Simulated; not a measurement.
# How the atoms sit in LiMg

LiMg (space group Pm3̄m, No. 221), a = 3.414 Å. This is the relaxed structure, by PBEsol.

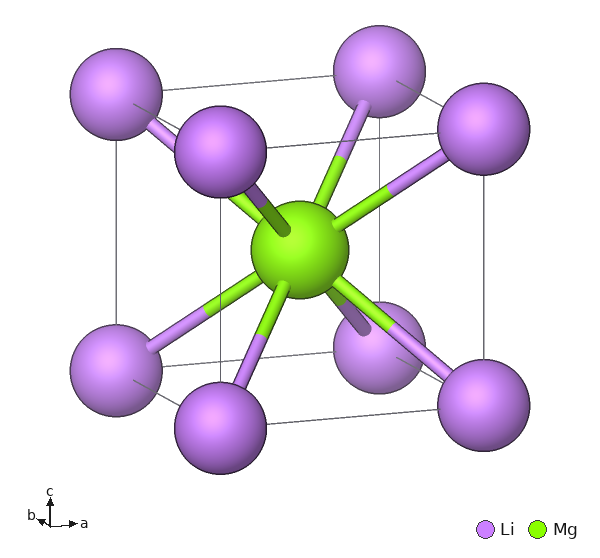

The picture shows more atoms than one cell owns: a corner is shared by eight cells, an edge by four and a face by two. That gives:

```
element        place  drawn  share of each  atoms
     Li  at a corner      8            1/8      1
     Mg       inside      1              1      1
```

So the cell holds 1 Li and 1 Mg, which is one formula unit of LiMg.

Its volume is 39.79 Å³ and the atoms in it weigh 31.25 u, so the density is 31.25 × 1.6605 / 39.79 = 1.30 g/cm³.

Whether LiMg takes this structure at room conditions isn't tested here.

Run time: 6.9 s on 4 threads of Arm Neoverse V2, shared host (cell relaxation, PBEsol, LiMg, 2 atoms, k-mesh 12×12×12, cutoff 420 eV).
